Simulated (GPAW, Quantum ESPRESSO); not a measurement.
# Near-edge structure at the O K edge of AlWO4 (Cmmm), part 5 of 5

Do two independent programs agree on the O K edge of AlWO4 (Cmmm)? The same cell and functional are run with XSpectra and with GPAW.

Quantum ESPRESSO 7.5 and GPAW 26.7.0; core-hole supercells, plane-wave PAW LDA.

So far. Step 10 (The field without a hole (GPAW)): The mesh shows no gap, so the system is treated as a metal and the core electron is put at the Fermi level (neutral cell). Step 11 (Spectrum without a core hole, O atom 3 (GPAW)): Main maxima below 24 eV (height): 0.6 eV (1.39), 5.0 eV (1.79), 12.2 eV (2.45) and 20.4 eV (0.57). 

**13. Spectrum with XCH, O atom 3 (GPAW)**

Level of this step: X-ray absorption from dipole matrix elements to empty bands, plane-wave PAW LDA (GPAW).

The holes are 5.4 Å apart. The excited electron is kept in the cell, where it fills the lowest empty states and screens the hole. After the field has converged, empty bands are computed with the density fixed and the dipole matrix elements are summed.

xas.py reads:

```python
import numpy as np
from ase import Atoms
from ase.parallel import parprint, paropen
from gpaw import GPAW, PW, FermiDirac, Mixer, MixerDif, setup_paths
from gpaw.test import gen
setup_paths.insert(0, '.')
gen('O', name='fch1s', xcname='LDA', corehole=(1, 0, 1), write_xml=True)
from gpaw.mpi import world
world.barrier()

atoms = Atoms('W2Al2O8',
    cell=[[3.17173431, -3.32172528, 2.82216346],
     [3.17173431, 3.32172528, 2.82216346],
     [-3.17173431, 3.32172528, 2.82216346]],
    scaled_positions=[[0.25, 0, 0.25],
     [0.75, 0, 0.75],
     [0, 0.5, 0.5],
     [0.5, 0.5, 0],
     [0.71529261, 0.78470739, 0.5],
     [0.21529261, 0.78470739, 0],
     [0.28470739, 0.21529261, 0.5],
     [0.78470739, 0.21529261, 0],
     [0.25, 0.69829635, 0.55170365],
     [0.75, 0.69829635, 0.05170365],
     [0.25, 0.30170365, 0.94829635],
     [0.75, 0.30170365, 0.44829635]],
    pbc=True)
atoms.calc = calc = GPAW(legacy_gpaw=True, mode=PW(500, force_complex_dtype=True), xc='LDA', setups={4: 'fch1s'},
    kpts={'size': (6, 6, 6), 'gamma': True}, occupations=FermiDirac(0.1),
    charge=-1, mixer=Mixer(0.1, 5, 50), maxiter=150,
    convergence={'density': 0.0001, 'eigenstates': 1e-6}, txt='scf.txt')
energy = atoms.get_potential_energy() + calc.get_reference_energy()
ef = calc.get_fermi_level()
out = dict(energy=energy, fermi=ef, forces=atoms.get_forces().tolist())
parprint(f'all-electron energy {energy:.4f} eV, Fermi level {ef:.4f} eV')
ev = np.array([[calc.get_eigenvalues(k, s) for k in range(len(calc.get_ibz_k_points()))] for s in range(calc.get_number_of_spins())])
out['homo'], out['lumo'], out['counts'] = ev[ev < ef].max(), ev[ev > ef].min(), sorted(set((ev < ef).sum((0, 2)).tolist()))
out['filled'] = (ev[:, 0] < ef).sum(1).tolist()

from ase.units import Ha
from gpaw.xas import dipole_matrix_elements
nb = int(calc.get_number_of_electrons() / 2) + 84
top, nb = nb, nb + 8 + nb // 12
nscf = calc.fixed_density(kpts={'size': (7, 7, 7), 'gamma': True}, nbands=nb,
    convergence={'bands': top, 'eigenstates': 5e-3}, maxiter=60, txt='nscf.txt')
cell = atoms.cell.array
ops = [cell.T @ U.T @ np.linalg.inv(cell.T) for U in nscf.wfs.kd.symmetry.op_scc]
E = np.arange(-6, 34, 0.1)
fwhm = np.interp(E, [4, 25], [0.9, 3.5])
Y, X, zero, highest = 0, 0, 1e9, 1e9
for spin in range(nscf.get_number_of_spins()):
    wfs = nscf.wfs
    mine = wfs.bd.get_slice()  # this rank's bands
    A = dipole_matrix_elements(wfs.setups[4])
    eps = np.zeros((wfs.kd.nibzkpts, nb))
    d = np.zeros((3, A.shape[1], wfs.kd.nibzkpts, nb), complex)
    for kpt in wfs.kpt_u:
        if kpt.s == spin and 4 in kpt.P_ani:
            eps[kpt.k, mine] = kpt.eps_n * Ha
            d[:, :, kpt.k, mine] = (kpt.weight * wfs.nspins / 2) ** 0.5 * np.inner(A, kpt.P_ani[4])
    world.sum(eps)
    world.sum(d)
    T = np.einsum('amkn,bmkn->abkn', d, d.conj()).real
    T = sum(np.einsum('ai,ijkn,bj->abkn', R, T, R) for R in ops) / len(ops)
    empty = eps > ef
    zero, highest = min(zero, eps[empty].min()), min(highest, eps[:, top - 1].min())
    lines = [(eps, T, empty)] if spin == 0 else lines + [(eps, T, empty)]
for eps, T, empty in lines:
    f = np.einsum('aakn->akn', T).reshape(3, -1)
    x = eps.ravel() - zero
    w = np.interp(x, E, fwhm) / 2.35482
    g = np.exp(-0.5 * ((E[:, None] - x) / w) ** 2) / (w * (2 * np.pi) ** 0.5)
    Y = Y + (f * empty.ravel()) @ g.T
    X = X + (f * ~empty.ravel()) @ g.T
out.update(E=E.round(2).tolist(), xas=Y.tolist(), xes=X.tolist(), zero=zero, valid=highest - zero, nk=len(eps), nb=nb)
for i in range(0, len(E), 10):
    parprint(f'{E[i]:7.2f}', *(f'{v:10.3e}' for v in Y[:, i]))
import json
with paropen('out.json', 'w') as f:
    json.dump(out, f)
```

Launch:

```
OMP_NUM_THREADS=1 mpirun -n 4 gpaw python xas.py
```

Numbers of over 12 decimals in the logs are rounded to 6 here.

The program printed:

```text
Input parameters:
  charge: -1
  convergence: {density: 0.0001,
                eigenstates: 1e-06}
  kpts: {gamma: True,
         size: (6, 6, 6)}
  maxiter: 150
  mixer: {backend: pulay,
          beta: 0.1,
          method: separate,
          nmaxold: 5,
          weight: 50}
  mode: {ecut: 500.0,
         force_complex_dtype: True,
         name: pw}
  occupations: {fixmagmom: False,
                name: fermi-dirac,
                width: 0.1}
  setups: {4: fch1s}

Initialize ...

[... PAW data sets ...]

Reference energy: -905861.652864  # eV

Spin-paired calculation

[... convergence settings ...]
Symmetries present (total): 4
  [... symmetry matrices ...]

216 k-points: 6 x 6 x 6 Monkhorst-Pack grid + [1/12,1/12,1/12]
46 k-points in the irreducible part of the Brillouin zone
       k-points in crystal coordinates                weights
   0:     0.00000000    0.00000000    0.00000000          1/216
   1:     0.16666667   -0.16666667   -0.16666667          2/216
   2:     0.16666667    0.00000000   -0.16666667          4/216
   3:     0.16666667    0.00000000    0.00000000          4/216
   4:     0.16666667    0.16666667   -0.16666667          2/216
   5:     0.16666667    0.16666667    0.00000000          4/216
   6:     0.16666667    0.16666667    0.16666667          2/216
   7:     0.33333333   -0.33333333   -0.33333333          2/216
   8:     0.33333333   -0.33333333    0.16666667          4/216
   9:     0.33333333   -0.16666667   -0.33333333          4/216
          ...
  45:     0.50000000    0.50000000    0.50000000          1/216

Wave functions: Plane wave expansion
  Cutoff energy: 500.000 eV
  Number of coefficients (min, max): 3000, 3038
  Pulay-stress correction: 0.000000 eV/Ang^3 (de/decut=0.000000)
  Using FFTW library
  Wavefunction extrapolation:
    Improved wavefunction reuse through dual PAW basis

Occupation numbers: Fermi-Dirac:
  width: 0.1000  # eV

Eigensolver
   Davidson(niter=2)

Densities:
  Coarse grid: 28*28*28 grid
  Fine grid: 56*56*56 grid
  Total Charge: 0.000000

Density mixing:
  Method: separate
  Backend: pulay
  Linear mixing parameter: 0.1
  old densities: 5
  Width of damping distribution: 1.1
  Damping of long wavelength oscillations: 50

[... Hamiltonian set-up ...]
Number of atoms: 12
Number of atomic orbitals: 66
Number of bands in calculation: 54
Number of valence electrons: 83
Bands to converge: occupied

... initialized

Initializing position-dependent things.

Density initialized from atomic densities
Creating initial wave functions:
  54 bands from LCAO basis set

           O     O   O

              Al
            WO  O    O O
                   Al

            W     O

Atomic positions and initial magnetic moments

Positions:
   0 W      0.000000    0.000000    1.411082    ( 0.0000,  0.0000,  0.0000)
   1 W      0.000000   -0.000000    4.233245    ( 0.0000,  0.0000,  0.0000)
   2 Al     0.000000    3.321725    2.822163    ( 0.0000,  0.0000,  0.0000)
   3 Al     3.171734    0.000000    2.822163    ( 0.0000,  0.0000,  0.0000)
   4 O      3.171734    1.891439    5.644327    ( 0.0000,  0.0000,  0.0000)
   5 O      3.171734    1.891439    2.822163    ( 0.0000,  0.0000,  0.0000)
   6 O      0.000000    1.430286    2.822163    ( 0.0000,  0.0000,  0.0000)
   7 O      3.171734   -1.891439    2.822163    ( 0.0000,  0.0000,  0.0000)
   8 O      1.257887    3.321725    4.233245    ( 0.0000,  0.0000,  0.0000)
   9 O      4.429621   -0.000000    4.233245    ( 0.0000,  0.0000,  0.0000)
  10 O     -1.257887    3.321725    4.233245    ( 0.0000,  0.0000,  0.0000)
  11 O      1.913848   -0.000000    4.233245    ( 0.0000,  0.0000,  0.0000)

Unit cell:
           periodic     x           y           z      points  spacing
  1. axis:    yes    3.171734   -3.321725    2.822163    28     0.1536
  2. axis:    yes    3.171734    3.321725    2.822163    28     0.1639
  3. axis:    yes   -3.171734    3.321725    2.822163    28     0.1506

  Lengths:   5.390581   5.390581   5.390581
  Angles:   72.084902 116.860515  76.079662

Effective grid spacing dv^(1/3) = 0.1756

iter:   1  -137.169937
iter:   2  -131.274640   -1.08  -0.93
iter:   3  -125.548190   -0.67  -1.04
iter:   4  -125.250931   -2.14  -1.36
iter:   5  -125.134053   -1.92  -1.43
iter:   6  -125.031844   -2.16  -1.70
iter:   7  -125.001026   -3.09  -2.17
iter:   8  -124.998433c  -3.60  -2.48
iter:   9  -124.994588c  -3.92  -2.63
iter:  10  -124.994206c  -4.77  -3.00
iter:  11  -124.993941c  -4.79  -3.16
iter:  12  -124.993899c  -5.88  -3.58
iter:  13  -124.993870c  -5.78  -3.67
iter:  14  -124.993879c  -6.59c -3.91
iter:  15  -124.993885c  -7.31c -4.05c

Converged after 15 iterations.

Dipole moment: (0.433310, -0.078862, 0.385553) |e|*Ang

Energy contributions relative to reference atoms: (reference = -905861.652864)

Kinetic:        +96.028686
Potential:     -102.022112
External:        +0.000000
XC:            -118.935921
Entropy (-ST):   -0.122179
Local:           -0.003448
SIC:             +0.000000
--------------------------
Free energy:   -125.054974
Extrapolated:  -124.993885

Showing only first 2 kpts
 Kpt  Band  Eigenvalues  Occupancy
  0    39      6.54825    2.00000
  0    40      6.93419    2.00000
  0    41      8.67514    1.91438
  0    42      9.37454    0.04020

  1    39      6.24426    2.00000
  1    40      7.07255    2.00000
  1    41      8.87252    1.51294
[...]
Fermi level: 8.98586

No gap
No difference between direct/indirect transitions

Forces in eV/Ang:
  0 W     0.00000    2.76787   -1.51755
  1 W     0.00000    2.76787    1.51755
  2 Al    0.00000   -2.17803    0.00000
  3 Al    0.00000    0.08892    0.00000
  4 O     0.00000   -3.06548    0.00000
  5 O     0.00000   -0.03021    0.00000
  6 O     0.00000    0.21061    0.00000
  7 O     0.00000   -0.82545    0.00000
  8 O     0.06188    0.06732   -0.09589
  9 O     0.06188    0.06732    0.09589
 10 O    -0.06188    0.06732   -0.09589
 11 O    -0.06188    0.06732    0.09589
Scalar-relativistic atomic LDA calculation for O (Oxygen, Z=8)
Core hole in 1s state (1s occupation: 1.0)
300 radial gridpoints.
|------------------------------------------------|
|------------------------------------------------|
[... the atom generator's iteration count ...]

Energy contributions:
-------------------------
Kinetic:      +54.046737
XC:            -5.876031
Potential:   -102.458324
-------------------------
Total:        -54.287618

state      eigenvalue         ekin         rmax
-----------------------------------------------
1s^1.0 :   -21.731873    30.611423        0.127
2s^2.0 :    -1.594915     4.066245        0.801
2p^4.0 :    -1.067100     3.825706        0.682
-----------------------------------------------
(units: Bohr and Hartree)

Generating PAW setup
Kinetic energy of the core from tauc = 30.636371
Cutoffs:
rc(s)=1.300
rc(p)=1.130
rc(d)=1.170
rc(vbar)=1.300
rc(comp)=1.260
rc(nct)=1.300

Kinetic energy of the core states: 30.611423
Charge: 1.0
Core electrons: 1.0
Valence electrons: 6.0
Pseudo-core charge: 0.000198
Shape function alpha=6.299
Pseudo-electron charge 5.280306
state    eigenvalue         norm
--------------------------------
2s(2) :    -1.594915     1.065643
*s    :    -0.594915
2p(4) :    -1.067100     0.787205
*p    :    -0.067100
*d    :     0.000000
--------------------------------

Diagonalizing with gridspacing h=0.050

state   all-electron     PAW
-------------------------------
2s:      -1.594915    -1.596334
2p:      -1.067100    -1.073375
*d:                   -0.060686
*f:                   -0.013559
-------------------------------
all-electron energy -905986.6467 eV, Fermi level 8.9859 eV
[...]
31.00  6.700e-05  8.030e-05  8.227e-05
  32.00  7.260e-05  8.689e-05  9.913e-05
  33.00  7.348e-05  8.097e-05  1.029e-04
```

The O K spectrum, O atom 3, excited-electron core hole (neutral cell) (energy from the lowest empty level; intensity scaled to a mean of 1 over the first 20 eV; polarised curves are means over the symmetry-equivalent atoms):

| E (eV) | isotropic | ε ∥ x | ε ∥ y | ε ∥ z |
| --- | --- | --- | --- | --- |
| -2.0 | 0.00 | 0.00 | 0.00 | 0.00 |
| -0.5 | 0.14 | 0.35 | 0.04 | 0.04 |
| 1.0 | 0.66 | 1.04 | 0.41 | 0.53 |
| 2.5 | 0.32 | 0.06 | 0.09 | 0.80 |
| 4.0 | 2.08 | 0.12 | 2.55 | 3.58 |
| 5.5 | 0.83 | 0.11 | 1.46 | 0.91 |
| 7.0 | 1.19 | 1.22 | 1.75 | 0.59 |
| 8.5 | 1.81 | 1.33 | 3.00 | 1.10 |
| 10.0 | 1.87 | 1.72 | 1.84 | 2.04 |
| 11.5 | 1.97 | 1.72 | 2.26 | 1.92 |
| 13.0 | 0.78 | 0.51 | 0.86 | 0.96 |
| 14.5 | 0.55 | 0.57 | 0.22 | 0.84 |
| 16.0 | 0.41 | 0.50 | 0.25 | 0.49 |
| 17.5 | 0.44 | 0.48 | 0.42 | 0.41 |
| 19.0 | 0.57 | 0.75 | 0.56 | 0.39 |
| 20.5 | 0.59 | 0.93 | 0.44 | 0.41 |
| 22.0 | 0.56 | 0.91 | 0.39 | 0.37 |
| 23.5 | 0.50 | 0.63 | 0.54 | 0.33 |
| 25.0 | 0.50 | 0.41 | 0.76 | 0.33 |
| 26.5 | 0.56 | 0.43 | 0.90 | 0.34 |
| 28.0 | 0.64 | 0.61 | 0.86 | 0.45 |
| 29.5 | 0.86 | 0.85 | 0.95 | 0.77 |
| 31.0 | 1.19 | 1.04 | 1.24 | 1.28 |

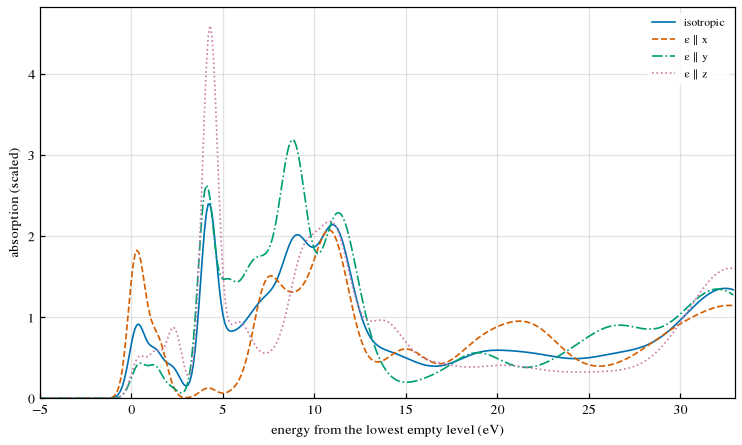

The O K edge, O atom 3, excited-electron core hole (neutral cell): main maxima at 4.2, 9.1 and 11.0 eV.

Main maxima below 24 eV (height): 0.4 eV (0.91), 4.2 eV (2.39), 9.1 eV (2.02), 11.0 eV (2.14) and 20.0 eV (0.59). 

The total-energy difference is 534.75 eV. With the free-atom term of -8.83 eV for this edge, the photon energy is 525.92 eV.

**14. The two programs side by side**

The line shapes differ (Lorentzian half width 0.4 eV up to 4 eV, rising linearly to 1.75 eV at 25 eV (not a setting of the program: the run's 0.4 eV curve was folded afterwards with a further Lorentzian above 4 eV), against Gaussian full width 0.9 eV up to 4 eV, rising linearly to 3.5 eV at 25 eV), so both get a further Gaussian of 1.5 eV full width before they are compared; the Lorentzian tails remain.

| E (eV) | XSpectra | GPAW |
| --- | --- | --- |
| -2.00 | 0.09 | 0.01 |
| -1.25 | 0.16 | 0.06 |
| -0.50 | 0.36 | 0.30 |
| 0.25 | 0.60 | 0.61 |
| 1.00 | 0.66 | 0.65 |
| 1.75 | 0.60 | 0.50 |
| 2.50 | 0.59 | 0.40 |
| 3.25 | 0.86 | 0.73 |
| 4.00 | 1.37 | 1.41 |
| 4.75 | 1.42 | 1.44 |
| 5.50 | 1.19 | 1.06 |
| 6.25 | 1.17 | 1.01 |
| 7.00 | 1.28 | 1.19 |
| 7.75 | 1.45 | 1.44 |
| 8.50 | 1.64 | 1.74 |
| 9.25 | 1.73 | 1.91 |
| 10.00 | 1.72 | 1.95 |
| 10.75 | 1.70 | 1.98 |
| 11.50 | 1.53 | 1.80 |
| 12.25 | 1.20 | 1.33 |
| 13.00 | 0.91 | 0.88 |
| 13.75 | 0.74 | 0.65 |
| 14.50 | 0.64 | 0.55 |
| 15.25 | 0.56 | 0.48 |
| 16.00 | 0.52 | 0.43 |
| 16.75 | 0.50 | 0.42 |
| 17.50 | 0.50 | 0.45 |
| 18.25 | 0.53 | 0.50 |
| 19.00 | 0.55 | 0.56 |
| 19.75 | 0.55 | 0.58 |
| 20.50 | 0.54 | 0.59 |
| 21.25 | 0.53 | 0.57 |
| 22.00 | 0.52 | 0.55 |
| 22.75 | 0.50 | 0.53 |
| 23.50 | 0.49 | 0.51 |
| 24.25 | 0.49 | 0.50 |
| 25.00 | 0.50 | 0.51 |
| 25.75 | 0.52 | 0.53 |
| 26.50 | 0.54 | 0.56 |
| 27.25 | 0.57 | 0.60 |
| 28.00 | 0.61 | 0.65 |
| 28.75 | 0.68 | 0.74 |
| 29.50 | 0.76 | 0.87 |
| 30.25 | 0.84 | 1.02 |
| 31.00 | 0.90 | 1.17 |
| 31.75 | 0.93 | 1.28 |

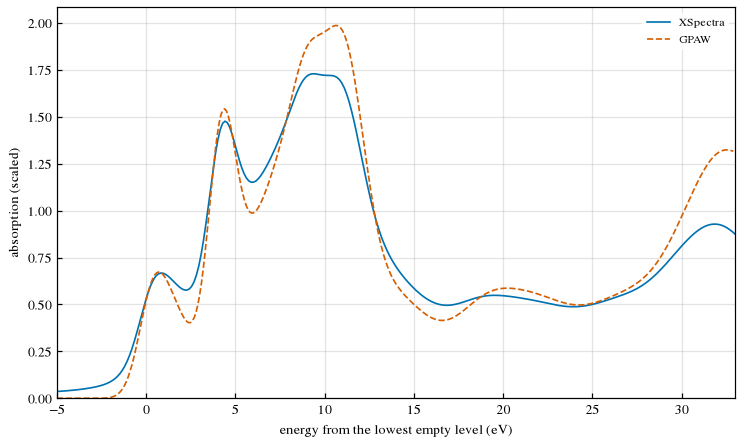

XSpectra and GPAW after a common extra broadening.

|  | XSpectra | GPAW |
| --- | --- | --- |
| k mesh of the spectrum | 7×7×7 | 7×7×7 |
| cutoff (eV) | 680 | 500 |
| highest intensity below 16 eV after the common broadening, eV (height) | 9.4 (1.73) | 10.6 (1.99) |
| zero, corrected photon energy (eV) | 525.8 | 525.9 |
| core time, hole field and spectrum | 43 min | – |

**15. What the core hole does**

XSpectra's curves. Both curves are counted from their own zero, so only the shift of weight within the empty states shows.

| E (eV) | no hole | XCH |
| --- | --- | --- |
| -2.0 | 0.06 | 0.06 |
| -1.0 | 0.13 | 0.12 |
| 0.0 | 0.64 | 0.58 |
| 1.0 | 1.11 | 0.63 |
| 2.0 | 0.85 | 0.51 |
| 3.0 | 0.33 | 0.43 |
| 4.0 | 0.44 | 1.69 |
| 5.0 | 1.56 | 1.12 |
| 6.0 | 1.06 | 1.02 |
| 7.0 | 0.77 | 1.26 |
| 8.0 | 0.83 | 1.39 |
| 9.0 | 0.89 | 2.09 |
| 10.0 | 1.46 | 1.60 |
| 11.0 | 1.53 | 2.31 |
| 12.0 | 2.67 | 1.33 |
| 13.0 | 1.89 | 0.74 |
| 14.0 | 1.10 | 0.67 |
| 15.0 | 0.84 | 0.55 |
| 16.0 | 0.58 | 0.41 |
| 17.0 | 0.49 | 0.40 |
| 18.0 | 0.44 | 0.52 |
| 19.0 | 0.61 | 0.60 |
| 20.0 | 0.59 | 0.58 |
| 21.0 | 0.56 | 0.54 |
| 22.0 | 0.55 | 0.57 |
| 23.0 | 0.56 | 0.47 |
| 24.0 | 0.40 | 0.44 |
| 25.0 | 0.37 | 0.47 |
| 26.0 | 0.43 | 0.54 |
| 27.0 | 0.47 | 0.56 |
| 28.0 | 0.42 | 0.48 |
| 29.0 | 0.42 | 0.71 |
| 30.0 | 0.53 | 0.94 |
| 31.0 | 0.69 | 1.22 |
| 32.0 | 0.96 | 1.30 |

With each curve scaled to its own mean, the area from −2 to 6 eV with the hole is 5.7 against 5.5, and the centre of weight from −1 to 20 eV moves by -0.6 eV (first and strongest maxima below 20 eV: 0.8 eV (1.16), 5.0 eV (1.57), 9.9 eV (1.46) and 12.2 eV (2.74) without the hole, 0.4 eV (0.80), 4.3 eV (2.07), 9.0 eV (2.10) and 11.1 eV (2.37) with it); the shape changes all the same, by 51 % r.m.s.

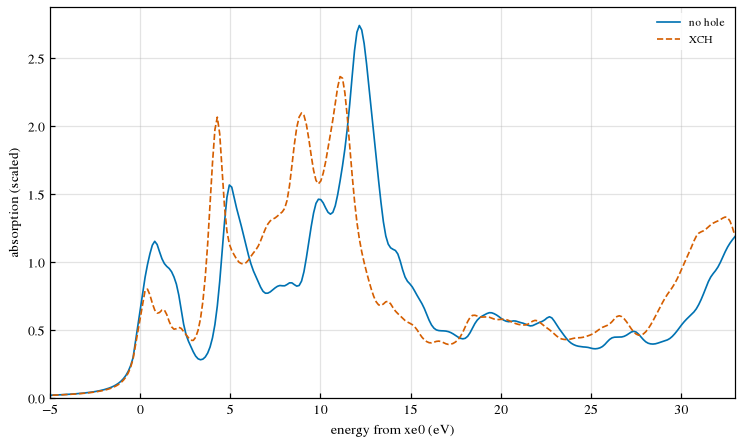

The O K edge with and without the core hole, each from its own zero; the highest intensity below 16 eV lies at 11.1 eV with the hole.

**16. Results**

```json
{"absorber and edge": "O K, atom 3 of the ground-state input (counted from 1)", "surroundings": "1 Al at 1.89 Å and 2 W at 2.01 Å (distorted trigonal planar, site symmetry m2m)", "highest intensity below 16 eV (XSpectra, narrow line)": "11.1 eV above the zero, height 2.37", "photon energy of the zero, with the added terms": "525.8 eV (raw 534.6 eV; LDA puts this hole about 4 eV below PBE, itself good to a few eV)"}
```

The two programs agree closely: 12 % r.m.s. remains over the first 14 eV after a relative shift of 0.2 eV, and their photon-energy zeros differ by 0.2 eV. What differs may come from the PAW partial waves, meshes, cutoffs and line shapes. In XSpectra the O K edge of atom 3, with 1 Al at 1.89 Å and 2 W at 2.01 Å (distorted trigonal planar, site symmetry m2m), has its highest intensity of the first 16 eV at 11.1 eV above the zero, near 537 eV in photon energy (LDA puts this hole about 4 eV below PBE, itself good to a few eV), 2.4 times the mean level of the first 20 eV (Lorentzian half width 0.4 eV). In XSpectra: With each curve scaled to its own mean, the area from −2 to 6 eV with the hole is 5.7 against 5.5, and the centre of weight from −1 to 20 eV moves by -0.6 eV (first and strongest maxima below 20 eV: 0.8 eV (1.16), 5.0 eV (1.57), 9.9 eV (1.46) and 12.2 eV (2.74) without the hole, 0.4 eV (0.80), 4.3 eV (2.07), 9.0 eV (2.10) and 11.1 eV (2.37) with it); the shape changes all the same, by 51 % r.m.s. In GPAW: With each curve scaled to its own mean, the area from −2 to 6 eV with the hole is 5.5 against 5.7, and the centre of weight from −1 to 20 eV moves by -0.5 eV (first and strongest maxima below 20 eV: 0.6 eV (1.39), 5.0 eV (1.79) and 12.2 eV (2.45) without the hole, 0.4 eV (0.91), 4.2 eV (2.39), 9.1 eV (2.02) and 11.0 eV (2.14) with it); the shape changes all the same, by 55 % r.m.s. In XSpectra, at the O K edge of atom 3 polarisation matters most near 4.3 eV, where the curves differ by 3.7 on this scale. 3 further runs of this session are left out of this account as redundant. The primitive cell holds an odd number of electrons, so a spin-paired run has to come out metallic; that is right for a metal, but some such compounds are magnetic or distorted insulators. The crystal has 2 inequivalent O sites and not all are shown here, while a measurement adds them all. The holes are only 5.4 Å apart, so the shape is probably not converged with cell size; no larger cell was run here. The structure is a computed Materials Project entry and may be a hypothetical form.

[Banner, clock and machine lines of the logs are left out without a mark of their own.]

[Logs are printed without paths, hosts, clocks, repeated set-up lines and the standing remarks that a program may print on its own settings, such as how far it seeks lower states.]

[Hosts, paths, dates, database ids (printed as entryN), source tags and the programs' standing remarks are cut or masked in the printed files.]

[Lists of maxima count a maximum above −3 eV only where it reaches 4 % of the highest in the window and stands out from its surroundings by 2 % of it (1.5 % where it reaches 55 %); shoulders and weaker maxima are passed over, and of the rest the first, up to two pre-edge ones and the few strongest are named.]
